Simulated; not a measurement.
# La3In (Pm-3m): phonon-mediated transition temperature

What Tc do the phonons of La3In (Pm-3m) give, and how does it depend on μ*? The cell shown first is a relaxed one, from steps not shown here.

Calculated with an electronic-structure code; DFT PBEsol, scalar-relativistic, plane waves, PAW.

**Measured values to reproduce.**

“Interstitial anionic electrons involved superconductivity and T-linear resistivity behavior in electride La3In” (2024, arxiv:2410.10443) reports for La3In, by magnetic susceptibility (La-flux-grown single crystal): superconducting transition temperature (onset Tc from magnetic susceptibility at 1 mT) 9.4 K.

## Step 1: The cell after earlier relaxation steps

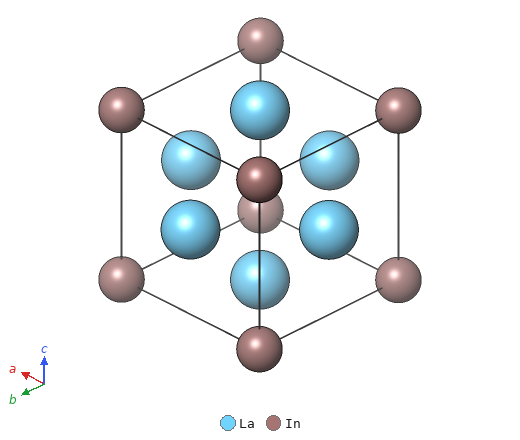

The starting structure, seen from a free direction (lanthanum blue, indium brown). Some periodic images of atoms are drawn too.

## Step 2: Resistivity: q 2×2×2, k 6×6×6, scattering 8×8×8

The run that gives the couplings also evaluates McMillan's and Allen and Dynes's formulas and, where asked, the Eliashberg equations, over a range of μ*.

The input, input.yaml:

```yaml
crystal:
  lattice:
    - [4.9643697592, 0.0, 0.0]
    - [0.0, 4.9643697592, 0.0]
    - [0.0, 0.0, 4.9643697592]
  atoms:
    - { symbol: La, position: [0.0, 0.5, 0.5] }
    - { symbol: La, position: [0.5, 0.0, 0.5] }
    - { symbol: La, position: [0.5, 0.5, 0.0] }
    - { symbol: In, position: [0.0, 0.0, 0.0] }
kpoints:
  mp_grid: { grid: [6, 6, 6] }
hamiltonian:
  xc: pbesol
scf:
  occupations: { method: methfessel_paxton, width: 0.2 }
output:
  eigenvalues: true
phonons:
  method: dfpt
  qmesh: [2, 2, 2]
  temperatures: { t_max: 1000, t_step: 50 }
  qpath:
    path:
      - [[0.0, 0.0, 0.0], [0.0, 0.5, 0.0], [0.5, 0.5, 0.0], [0.0, 0.0, 0.0], [0.5, 0.5, 0.5], [0.0, 0.5, 0.0]]
      - [[0.5, 0.5, 0.5], [0.5, 0.5, 0.0]]
    npoints: 10
  electrical_resistivity:
    mesh: [8, 8, 8]
    temperatures: [20.0, 50.0, 80.0, 100.0, 150.0, 200.0, 273.0, 300.0, 400.0, 500.0, 600.0, 800.0]
  superconductivity: { mesh: [8, 8, 8] }
```

Command:

```
$ dft run input.yaml --threads 8 --pin off --max-ram 16384MiB --backend cpu --events-out ev --progress --plain --runs-dir out
```

Numbers of over 12 decimals in the logs are rounded to 6 here.

The log of the run:

```text
Engine: dft, aarch64-unknown-linux-gnu
Pseudopotentials: kind: paw
Pseudopotential: La, paw, valence charge 11, recommended cutoff 420 eV (normal), La.paw
Pseudopotential: In, paw, valence charge 13, recommended cutoff 420 eV (normal), In.paw
Functional definition: PBEsol
  exchange = pbesol_x
  correlation = pbesol_c
Crystal: 4 atoms, lattice volume = 122.347 Å³
Basis set: ecut = 420 eV, 2373 PW (Γ), exchange–correlation on 72×72×72 points (8 copies of the dense FFT grid, shifted against one another)
Bands: 28, of which v1, the nominal top of the filled ones, is band 23 counted from 1 (22 counted from 0)
Symmetry: 48 space group operations
k-points: 20 of 216
Non-local potential: La, projectors of the file, l = 0: 3, l = 1: 2, l = 2: 2, l = 3: 3
Non-local potential: In, projectors of the file, l = 0: 2, l = 1: 2, l = 2: 2, l = 3: 2
PAW form: soft (Blöchl's): semilocal exchange-correlation on the pseudo side does not see the compensation charge
PAW frozen core: La, regenerated for the run's functional, and the local potential with it (the file was generated under x = pbe(κ = 0.804, μ = 0.219515), c = pbe(β = 0.066725))
PAW frozen core: In, regenerated for the run's functional, and the local potential with it (the file was generated under x = pbe(κ = 0.804, μ = 0.219515), c = pbe(β = 0.066725))
PAW one-centre angular grid: La, 590 points (default); XC on 64 Gauss nodes
PAW one-centre angular grid: In, 590 points (default); XC on 64 Gauss nodes
Initial density: superposition of atomic densities (neutral atoms: chi_scale 0, normalization atom), corrected by the library's trained network
Initial wavefunctions: pseudopotential atomic-orbital guess
Functional: x = pbesol(κ = 0.804, μ = 0.123457), c = pbesol(β = 0.046)
SCF iter   1: F=—  HF=-24010.561351 eV  |F-HF|=—  |Δ(HF+E_count)|=         —  Δρ=4.86e-3  dr2=6.41e-2  ethr=1.77e-3  ⟨swp⟩=5.0  Hψ=5135  notcnv=0
automatic band count: the SCF goes on with 33 bands, as 28 were too few: they end inside the smearing window of the response
preconditioner: auto → Kerker (q_TF=auto, 2.318 Å⁻¹)  [metal: Δε(μ)=0.117 eV  Ē_g=12.545 eV  σ=0.200 eV  W_gap=0.46  n_scr=26 (ndim 8)  ℏωp=21.2 eV  f_vac=0.000  D(μ)=5.65/eV (n_scr^D=56)]
SCF iter   2: F=—  HF=-24010.550982 eV  |F-HF|=—  |Δ(HF+E_count)|=   1.04e-2  S|Δr|=    0.00e0  Δρ=3.03e-3  dr2=2.72e-2  ethr=1.39e-4  ⟨swp⟩=1.0  Hψ=820  notcnv=0
SCF iter   3: F=—  HF=-24010.544256 eV  |F-HF|=—  |Δ(HF+E_count)|=   6.73e-3  S|Δr|=    0.00e0  Δρ=5.16e-4  dr2=2.87e-4  ethr=5.91e-5  ⟨swp⟩=2.2  Hψ=904  notcnv=0
SCF iter   4: F=—  HF=-24010.544197 eV  |F-HF|=—  |Δ(HF+E_count)|=   5.95e-5  S|Δr|=    0.00e0  Δρ=1.31e-4  dr2=2.66e-5  ethr=6.24e-7  ⟨swp⟩=2.0  Hψ=937  notcnv=0
SCF iter   5: F=—  HF=-24010.544197 eV  |F-HF|=—  |Δ(HF+E_count)|=   1.42e-7  S|Δr|=    0.00e0  Δρ=3.35e-5  dr2=1.17e-6  ethr=5.79e-8  ⟨swp⟩=2.5  Hψ=919  notcnv=0
SCF iter   6: F=—  HF=-24010.544195 eV  |F-HF|=—  |Δ(HF+E_count)|=   1.33e-6  S|Δr|=    0.00e0  Δρ=5.80e-6  dr2=4.28e-8  ethr=2.54e-9  ⟨swp⟩=2.2  Hψ=899  notcnv=0
SCF iter   7: F=—  HF=-24010.544195 eV  |F-HF|=—  |Δ(HF+E_count)|=   6.56e-9  S|Δr|=    0.00e0  Δρ=1.76e-6  dr2=2.44e-9  ethr=9.29e-11  ⟨swp⟩=2.2  Hψ=993  notcnv=0
SCF iter   8: F=—  HF=-24010.544195 eV  |F-HF|=—  |Δ(HF+E_count)|=  4.15e-10  S|Δr|=    0.00e0  Δρ=4.44e-7  dr2=1.89e-10  ethr=5.30e-12  ⟨swp⟩=2.7  Hψ=1120  notcnv=0
SCF iter   9: F=-24010.544195 eV  HF=-24010.544195 eV  |F-HF|=3.64e-12  |Δ(HF+E_count)|=  2.55e-11  S|Δr|=    0.00e0  Δρ=8.63e-8  dr2=7.66e-12  ethr=1.00e-12  ⟨swp⟩=13.7  Hψ=4390  notcnv=0
SCF 1 converged in 9 iterations: F = -24010.544195 eV  dr2 = 7.66e-12
[...]
mean free path at 600 K (of a tensor a third of its trace): 0.590 nm by what each carries, 0.388 by the Fermi surface alone
  Hall coefficient in a weak field at 600 K (a third of the trace): -1.012e-10 m³/C (how far it moves between the two finest meshes is not known); by each state's relaxation time: -1.019e-10 m³/C; by a constant relaxation time: -3.779e-11 m³/C
  mean free path at 800 K (of a tensor a third of its trace): 0.492 nm by what each carries, 0.305 by the Fermi surface alone
  Hall coefficient in a weak field at 800 K (a third of the trace): -1.010e-10 m³/C (how far it moves between the two finest meshes is not known); by each state's relaxation time: -1.022e-10 m³/C; by a constant relaxation time: -3.145e-11 m³/C
  the resistivity times a path that all electrons share, by the Fermi surface of the deck's mesh alone (a third of the trace): 1.004e-15 Ω·m²
  not converged in the mesh (λ; λ_tr; the resistivity at 20 K by 12.91 %; the resistivity at 50 K by 11.98 %; the resistivity at 80 K by 11.58 %; the resistivity at 100 K by 11.13 %; the resistivity at 150 K by 9.33 %; the resistivity at 200 K by 7.14 %; the resistivity at 273 K by 4.08 %; the resistivity at 300 K by 3.38 %): between neighbouring meshes, the two finest first, λ moves by 7.34 %, λ_tr by 4.39 % and the resistivity by up to 12.91 %; an estimate, no bound, puts it up to 7.5e-7 % above the Boltzmann equation's exact value after up to 4 iterations (at most 30 are made, fewer where the estimate is under 1.0e-6 % of each spin channel's own resistivity)
  vibrations of 8 cells: unjudged by the run; compare a larger repeat
  the changes of the potential over all sites missed a rigid shift's by 0.00 % (the site terms' by 0.04 %)
  at the force constants' own smearing the fine mesh and the k-points of their solves give squared frequencies that differ by 47.2 % of the larger at the most, at (0, -0.5, -0.5)
--- Superconductivity: potentials and phonons of a 2×2×2 supercell ---
           mesh         λ    ħω_log (meV)  μ* declared at (meV)
          8×8×8    2.8021           5.694                6.674
          4×4×4    2.5965           5.803                6.749
  λ by the species' shares of the modes' patterns: La 2.5453, In 0.2569
  with the Fermi level up to 13.3 meV (the hardest mode) off, states and modes as they are: density of states 3.4774 to 3.8334 /eV of one spin and cell, λ 2.5911 to 2.9016
  transition temperature on the deck's mesh (K), isotropic and anisotropic, restricted to the Fermi surface (FSR) and over the full bandwidth (FBW), and the last with the density of states resolved in a narrower window:
        μ*   McMillan   Allen–Dynes      iso. FSR      iso. FBW    aniso. FSR    aniso. FBW  narrow window
      0.08     11.913        15.618        15.792        15.567        15.855        15.586         15.712
      0.10     11.525        14.829        14.960        14.757        15.026        14.781         14.892
      0.12     11.133        14.085        14.147        13.964        14.216        13.993         14.091
      0.13     10.935        13.728        13.747        13.574        13.819        13.605         13.697
      0.14     10.737        13.379        13.353        13.188        13.426        13.222         13.309
      0.16     10.338        12.705        12.580        12.431        12.658        12.470         12.547
      0.20      9.532        11.437        11.102        10.976        11.187        11.026         11.089
  isotope coefficients −∂ln Tc/∂ln M under μ* = 0.13, the force constants as they are, of the isotropic transitions restricted to the Fermi surface and over the full bandwidth: La 0.454 and 0.449, In 0.021 and 0.021
  gaps at the Fermi level over the full bandwidth under μ* = 0.1, 3.695 K: 2.422 to 3.471 meV
  gaps at the Fermi level over the full bandwidth under μ* = 0.13, 3.401 K: 2.144 to 3.178 meV
  gaps at the Fermi level over the full bandwidth under μ* = 0.16, 3.117 K: 1.879 to 2.894 meV
  not converged in the mesh (λ): between neighbouring meshes, the two finest first, λ moves by 7.34 % and the anisotropic transition temperature over the full bandwidth at μ* = 0.13 by 3.56 %; converged means that the two finest part by at most 2.00 % and 5.00 %
  vibrations of 8 cells: unjudged by the run; compare a larger repeat
  the changes of the potential over all sites missed a rigid shift's by 0.00 % (the site terms' by 0.04 %)
  at the force constants' own smearing the fine mesh and the k-points of their solves give squared frequencies that differ by 47.2 % of the larger at the most, at (0, -0.5, -0.5)
[key lines of the parts left out:]
SCF converged after 9 iterations
Free energy (F): -24010.544195 eV
Fermi energy:    12.139651 eV
```

Run time: 3.7 min. Hardware: 8 threads of Arm Neoverse V2, shared host; peak memory 7 GiB.

This step gave:

| Property | Result |
| --- | --- |
| volume per atom | 30.59 Å³ |
| metallic on mesh | yes |
| gap on the k-mesh | 0 eV |
| zero point energy | 0.05284 eV/cell |
| share of imaginary modes in the plain interpolation between solved wavevectors | 0 |
| highest frequency, solved or plainly interpolated | 107.2 cm⁻¹ |
| Debye temperature (second moment) | 138 K |
| resistivity at 300 K | 140.4 μΩ cm |
| coupling constant λ | 2.802 |
| density of states at the Fermi level | 3.716 states/eV a spin and cell |
| log mean phonon energy ħω_log | 5.694 meV |
| transport coupling constant λ_tr | 2.572, 2.572, 2.572 (xx, yy, zz) |
| Drude plasma energy | 4.389, 4.389, 4.389 eV (xx, yy, zz) |
| resistivity times mean free path | 10.04, 10.04, 10.04 × 10⁻¹⁶ Ω m² (xx, yy, zz) |
| second-moment phonon energy ħω₂ | 6.674 meV |

Transition temperatures:

```csv
μ*,McMillan Tc (K),Allen–Dynes Tc (K),isotropic Fermi-surface Tc (K),isotropic full bandwidth Tc (K),anisotropic Fermi-surface Tc (K),anisotropic full bandwidth Tc (K),anisotropic narrow window Tc (K)
0.08,11.9,15.6,15.8,15.6,15.9,15.6,15.7
0.1,11.5,14.8,15,14.8,15,14.8,14.9
0.12,11.1,14.1,14.1,14,14.2,14,14.1
0.13,10.9,13.7,13.7,13.6,13.8,13.6,13.7
0.14,10.7,13.4,13.4,13.2,13.4,13.2,13.3
0.16,10.3,12.7,12.6,12.4,12.7,12.5,12.5
0.2,9.53,11.4,11.1,11,11.2,11,11.1
```

The Eliashberg function α²F has structure finer than the step of the table below, so its rows give means over 0.5 meV, whole bins alone (the curve runs from 0.052 to 13.2 meV). Peaks (meV: height): α²F 3.48: 3.35, 6.39: 1.94, 8.47: 1.73, 9.61: 0.962, 12.94: 1.16; α²F tr 3.48: 2.95, 6.39: 1.76, 7.95: 1.51, 9.61: 0.860, 12.94: 1.06.

The Eliashberg function α²F by phonon energy; means over each step:

```csv
phonon energy (meV),α²F,α²F tr
1.0,2.3e-4,1.5e-4
1.5,0.00113,6.6e-4
2.0,0.00787,0.00506
2.5,0.0212,0.0156
3.0,0.197,0.152
3.5,2.31,2.02
4.0,0.971,0.859
4.5,0.375,0.327
5.0,0.426,0.409
5.5,0.487,0.455
6.0,1.28,1.17
6.5,1.73,1.62
7.0,1.26,1.27
7.5,1.07,0.977
8.0,1.26,1.26
8.5,1.49,1.32
9.0,0.914,0.826
9.5,0.748,0.675
10.0,0.785,0.713
10.5,0.511,0.483
11.0,0.126,0.144
11.5,0.0715,0.0870
12.0,0.128,0.176
12.5,0.558,0.649
```

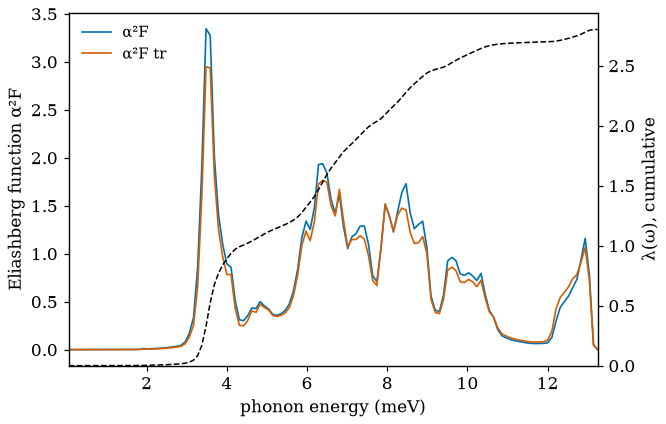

Eliashberg function α²F, plotted against phonon energy. The dashed line is the running λ.

The Eliashberg function α²F has structure finer than the step of the table below, so its rows give means over 0.5 meV, whole bins alone (the curve runs from 0.052 to 13.2 meV). Peaks (meV: height): α²F 3.48: 3.35, 6.39: 1.94, 8.47: 1.73, 9.61: 0.962, 12.94: 1.16; La 3.48: 3.30, 6.29: 1.73, 8.47: 1.58, 9.61: 0.791; In 6.81: 0.232, 8.05: 0.192, 9.61: 0.170, 12.94: 0.741.

Eliashberg function α²F against phonon energy; means over each step:

```csv
phonon energy (meV),α²F,La,In
1.0,2.3e-4,1.9e-4,4.2e-5
1.5,0.00113,8.9e-4,2.4e-4
2.0,0.00787,0.00635,0.00155
2.5,0.0212,0.0177,0.00352
3.0,0.197,0.184,0.0132
3.5,2.31,2.27,0.0377
4.0,0.971,0.952,0.0184
4.5,0.375,0.361,0.0139
5.0,0.426,0.410,0.0156
5.5,0.487,0.461,0.0259
6.0,1.28,1.18,0.102
6.5,1.73,1.52,0.209
7.0,1.26,1.10,0.163
7.5,1.07,0.930,0.137
8.0,1.26,1.10,0.157
8.5,1.49,1.36,0.130
9.0,0.914,0.856,0.0587
9.5,0.748,0.631,0.117
10.0,0.785,0.700,0.0852
10.5,0.511,0.491,0.0201
11.0,0.126,0.123,0.00327
11.5,0.0715,0.0677,0.00385
12.0,0.128,0.0622,0.0655
12.5,0.558,0.170,0.388
```

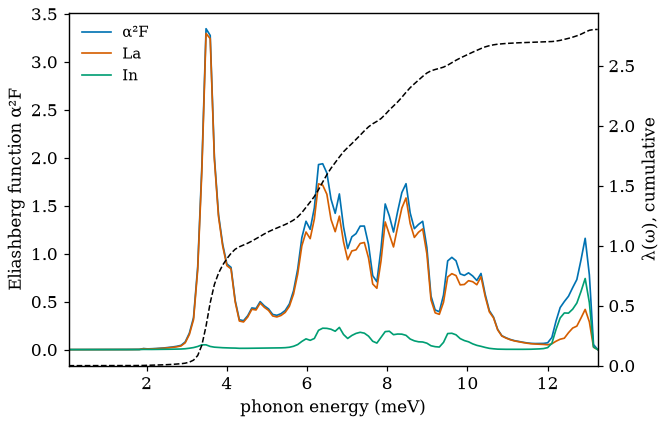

Eliashberg function α²F, plotted against phonon energy. The dashed line is the running λ.

Anisotropic full-bandwidth solution, weighted at the Fermi level. Gaps:

```csv
mu*,T (K),mean gap (meV),5 % (meV),95 % (meV),mean Z
0.1,3.7,3.2,2.82,3.4,3.2
0.1,7.39,3.07,2.72,3.26,3.22
0.1,11.1,2.52,2.25,2.67,3.38
0.1,13.3,1.72,1.55,1.81,3.57
0.13,3.4,2.9,2.54,3.1,3.25
0.13,6.8,2.79,2.44,2.98,3.26
0.13,10.2,2.29,2.03,2.44,3.41
0.13,12.2,1.57,1.39,1.66,3.58
0.16,3.12,2.62,2.26,2.81,3.31
0.16,6.23,2.52,2.18,2.7,3.31
0.16,9.35,2.08,1.81,2.22,3.44
0.16,11.2,1.42,1.25,1.51,3.59
```

dTc/da2F against phonon energy:

```csv
phonon energy (meV),dTc/da2F (K/meV)
2,-
3,0.925
4,1.13
5,1.27
6,1.35
7,1.39
8,1.41
9,1.4
10,1.38
11,1.35
12,1.31
13,1.27
```

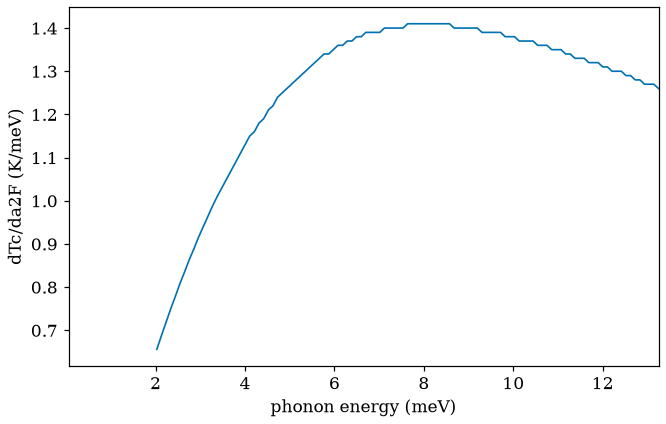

dTc/da2F, plotted against phonon energy.

Share of the Fermi-level states against lambda of a state:

```csv
lambda of a state,share of the Fermi-level states
1.48,6.0e-4
1.59,0.002
1.70,3.0e-4
1.81,0.0046
1.92,0.0475
2.02,0.0205
2.13,0
2.24,0
2.35,0.0915
2.46,0.0443
2.57,0.169
2.68,0.0582
2.79,0.0699
2.90,0.103
3.01,0.0018
3.12,0.152
3.23,0.172
3.34,0.0428
3.45,0.0116
3.56,0
3.67,0
3.78,0
3.89,0
4.00,0.0077
```

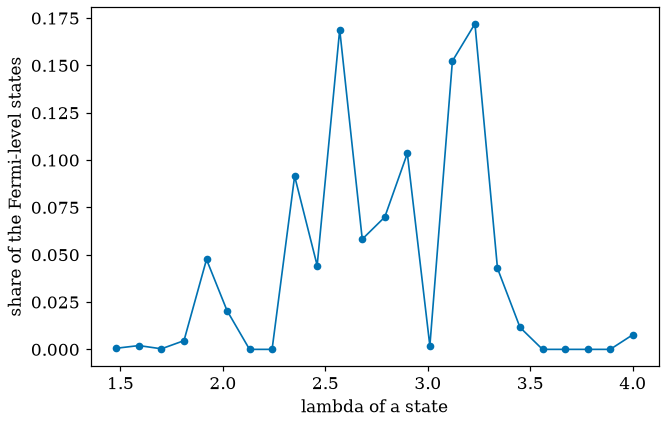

Share of the Fermi-level states, plotted against lambda of a state.

## Step 3: What came out

```yaml
meshes: q 2×2×2, k 6×6×6, scattering 8×8×8
coupling_constant_lambda: 2.80
log_mean_phonon_energy_omega_log: 5.69 meV
allen_dynes_tc_at_mu_star_0p1: 14.8 K
allen_dynes_tc_at_mu_star_0p13: 13.7 K
anisotropic_eliashberg_tc_at_mu_star_0p1: 14.8 K
anisotropic_eliashberg_tc_at_mu_star_0p13: 13.6 K
```

What this shows: In the last run (PBEsol, q 2×2×2, k 6×6×6, scattering 8×8×8), with λ = 2.8 and ħω_log = 5.69 meV, Tc at μ* = 0.13 is 11 K by McMillan's formula, 14 K by Allen and Dynes's and 14 K by the anisotropic Eliashberg equations. Raising μ* from 0.10 to 0.16 lowers the Allen–Dynes value from 15 to 13 K. The mean gap at a quarter of Tc gives 2Δ/k_B Tc = 4.95, against 3.53 in weak-coupling theory. By the run's own test λ is not converged in the fine mesh: it moves by 7 % between the two finest. The run's transport test calls it not converged in the mesh; ρ(300 K) moves by 3 % in the component that moves most. μ* is a typed number, phonons are harmonic, and spin fluctuations are left out; at μ* = 0.13 McMillan's formula turns 1 % in λ into about 0.51 % in Tc.

Computed beside measured:

| quantity | measured | Allen–Dynes, PBEsol, q 2×2×2, fine 8×8×8 | Eliashberg, PBEsol, q 2×2×2, fine 8×8×8 |
| --- | --- | --- | --- |
| superconducting transition temperature (μ* = 0.13) (kelvin) | 9.4 | 13.70 (+45.7 %) | 13.60 (+44.7 %) |

Measured values from arxiv:2410.10443 (2024).

How well it matches: For the superconducting transition temperature, of the levels listed nearest comes Eliashberg, PBEsol, q 2×2×2, fine 8×8×8 (+44.7 %, a clear miss) and farthest Allen–Dynes, PBEsol, q 2×2×2, fine 8×8×8 (+45.7 %, a clear miss). Limits of convergence are named above.

[Logs are printed without paths, hosts, clocks, repeated set-up lines and the standing remarks that a program may print on its own settings, such as how far it seeks lower states.]

[Hosts, paths, dates, database ids (printed as entryN), source tags and the programs' standing remarks are cut or masked in the printed files.]
